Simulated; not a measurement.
# Magnons of EuS

EuS (space group Fm3̄m, No. 225), with a = 5.957 Å. Magnons computed with LDA with a Hubbard term (U − J = 6.0 eV on Eu, a chosen value on which the result depends), from exchange couplings between the atomic moments.

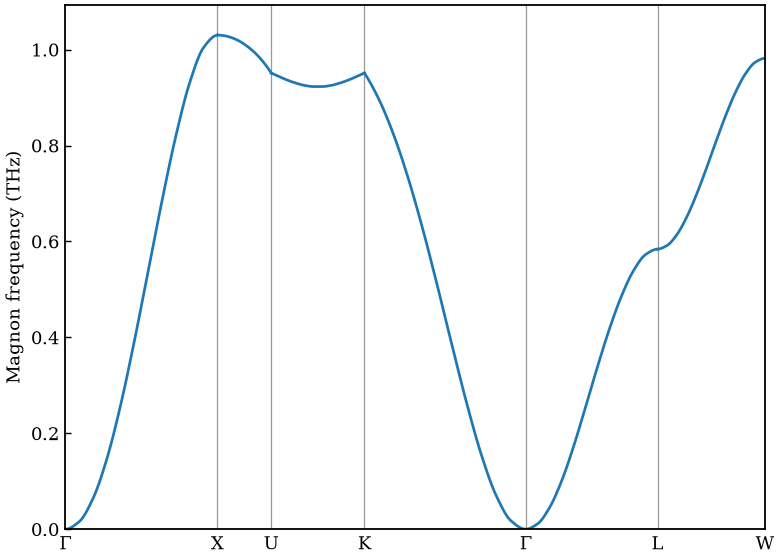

The order computed is ferromagnetic, with moments of 6.87 μB on Eu. It is the lowest of the few orders that were tried for this material, which needn't be the order found in nature. The one branch reaches up to 1.03 THz, at X. From Γ towards X the lowest branch starts as the square of the wavevector, as it should in a ferromagnet; the stiffness in that direction is about 7.0 meV Å². Spin–orbit coupling, which would open a small gap at Γ, is left out.

Run time: 28 s on 4 threads of Arm Neoverse V1, shared host (SCF, exchange couplings and bands, from a saved state, LDA+U, spin-polarised, EuS, 2 atoms, k-mesh 8×8×8, cutoff 420 eV). The earlier runs whose files it reads are not counted.
